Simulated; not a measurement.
# Single-point calculation of CH8Si2

- system: CH8Si2
- method: RKS CAM-B3LYP-D4/def2-TZVPP

The geometry comes from this level: PBE0-D4/def2-TZVP.

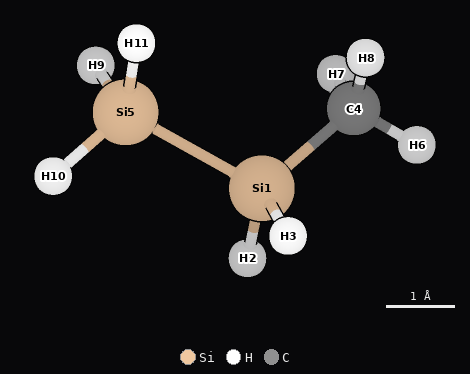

**Figure 1.** The structure as given in the input (ball-and-stick view, seen at a tilt; atoms are numbered from 1 in the order of the input). Bond lengths as drawn: C–H 1.09 Å, C–Si 1.88 Å, H–Si 1.49 Å and Si–Si 2.34 Å.

Input file:
```yaml
crystal:
  periodic: [false, false, false]
  atoms:
    - {symbol: Si, position_ang: [-0.962393, 0.358194, 0.553742]}
    - {symbol: H, position_ang: [-1.996821, -0.687914, 0.313165]}
    - {symbol: H, position_ang: [-1.653038, 1.541844, 1.140485]}
    - {symbol: C, position_ang: [0.343135, -0.282642, 1.740035]}
    - {symbol: Si, position_ang: [-0.026525, 0.975278, -1.500952]}
    - {symbol: H, position_ang: [-0.107829, -0.567745, 2.693131]}
    - {symbol: H, position_ang: [0.847038, -1.158659, 1.325923]}
    - {symbol: H, position_ang: [1.097732, 0.482376, 1.935469]}
    - {symbol: H, position_ang: [0.647913, -0.189842, -2.138690]}
    - {symbol: H, position_ang: [-1.068890, 1.481229, -2.435202]}
    - {symbol: H, position_ang: [0.991115, 2.046199, -1.309743]}
basis:
  gaussian: {orbitals: def2-TZVPP}
hamiltonian: {xc: {name: CAM-B3LYP}, dispersion: d4}
```

Hardware: 8 threads of AMD EPYC, 31 GiB of memory available, shared host.

Launch command:
```bash
dft run in.yaml --threads 8 --pin off --events-out ev --progress --plain --max-ram 19148MiB
```

Output:
```
Functional definition: CAM-B3LYP
  name "CAM-B3LYP"
  cite "Yanai, Tew & Handy, Chem. Phys. Lett. 393, 51 (2004) doi:10.1016/j.cplett.2004.06.011"
  cite "Iikura, Tsuneda, Yanai & Hirao, J. Chem. Phys. 115, 3540 (2001) doi:10.1063/1.1383587"
  cite "Becke, Phys. Rev. A 38, 3098 (1988) doi:10.1103/PhysRevA.38.3098"
  cite "Lee, Yang & Parr, Phys. Rev. B 37, 785 (1988) doi:10.1103/PhysRevB.37.785"
  cite "Vosko, Wilk & Nusair, Can. J. Phys. 58, 1200 (1980) doi:10.1139/p80-159"
  parameter alpha = 0.19
  parameter beta = 0.46
  parameter omega = 0.33/bohr
  parameter ac = 0.81
  # Exact exchange under (alpha + beta erf(omega r))/r, Becke's under what is left of 1/r.
  exchange = (1 - alpha - beta)*b88_x + beta*b88_x_sr(omega) + alpha*exact_x + beta*exact_x_lr(omega)
  correlation = (1 - ac)*vwn5_c + ac*lyp_c
1234 factors; their error is unknown
333 factors; integrals over basis functions are off by at most 1.6e-5 eV
mean field evaluation 1: about -16919.4225 eV, gradient 4.2e1 eV
mean field evaluation 2: about -16919.8148 eV, gradient 3.7e1 eV
mean field evaluation 4: about -16923.2159 eV, gradient 6.0e-1 eV
mean field evaluation 8: about -16923.2282 eV, gradient 3.0e-1 eV
mean field -16923.22834771 eV, -621.9171708022 hartree, gradient 5.4e-5 eV, S^2 0.000000; 0 other end points of the search recorded, 0 dependent functions left out
reference -16923.22849187 eV, -621.9171761000 hartree; 21, 21 occupied and 206, 206 virtual orbitals, 1234 factors
Total energy: -16923.40583267 eV, -621.9236932541 hartree
```

Summary:

| quantity | value |
| --- | --- |
| outcome | converged |
| total energy | −16923.4058 eV |
| mean-field energy | −16923.2285 eV |
| dispersion energy | −0.1773 eV |
| SCF solution under orbital rotations | stable |
| wall time | 0.65 s (CPU time 3.8 s) |
| peak memory | 0.57 GiB |
